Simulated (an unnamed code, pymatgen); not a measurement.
# Which functional gets the lattice constants of TlAgTe right?

TlAgTe, orthorhombic, space group Pnma (No. 62); a = 8.754 Å, b = 4.854 Å and c = 7.750 Å, as measured (doi:10.1016/0022-3697(88)90011-X). The cell and the atoms were relaxed at zero pressure with four functionals in the unnamed code.

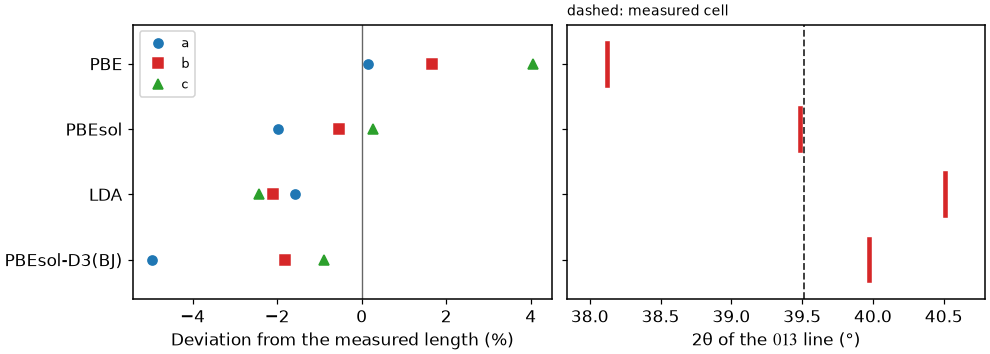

PBEsol comes closest to the measured volume (−2.2 %); PBEsol-D3(BJ) gives the smallest cell (−7.5 %) and PBE the largest (+5.9 %). LDA, PBEsol and PBE follow in their usual order: LDA binds most strongly, PBE least. The dispersion correction in PBEsol-D3(BJ) makes the cell's volume 5.4 % smaller than with PBEsol alone, most of all along a. In a powder pattern that matters: with Cu Kα radiation (1.5418 Å) the (013) line stands at 39.52° for the measured cell and between 38.13° and 40.51° for the computed ones. The computed cells leave out thermal expansion and zero-point motion, which usually make a real cell slightly larger; the temperature of the measurement isn't recorded.

| functional | a (Å) | b (Å) | c (Å) | volume (%) |
| --- | --- | --- | --- | --- |
| measured | 8.754 | 4.854 | 7.750 |  |
| PBEsol-D3(BJ) | 8.320 | 4.766 | 7.682 | −7.5 |
| LDA | 8.616 | 4.752 | 7.563 | −6.0 |
| PBEsol | 8.581 | 4.828 | 7.770 | −2.2 |
| PBE | 8.767 | 4.935 | 8.064 | +5.9 |

What the underlying runs cost (TlAgTe), all on 4 threads of Arm Neoverse V1, shared host:

| program | run | level | atoms | k-mesh | cutoff | wall time |
| --- | --- | --- | --- | --- | --- | --- |
| pymatgen | X-ray powder pattern | – | – | – | – | 1.9 s |
| unnamed code | cell relaxation | PBEsol | 12 | 4×7×5 | 420 eV | 2.1 min |
| unnamed code | cell relaxation | PBEsol-D3(BJ) | 12 | 4×7×5 | 420 eV | 2.7 min |
| unnamed code | cell relaxation | LDA | 12 | 4×7×5 | 420 eV | 3.2 min |
| unnamed code | cell relaxation | PBE | 12 | 4×7×5 | 420 eV | 2.4 min |
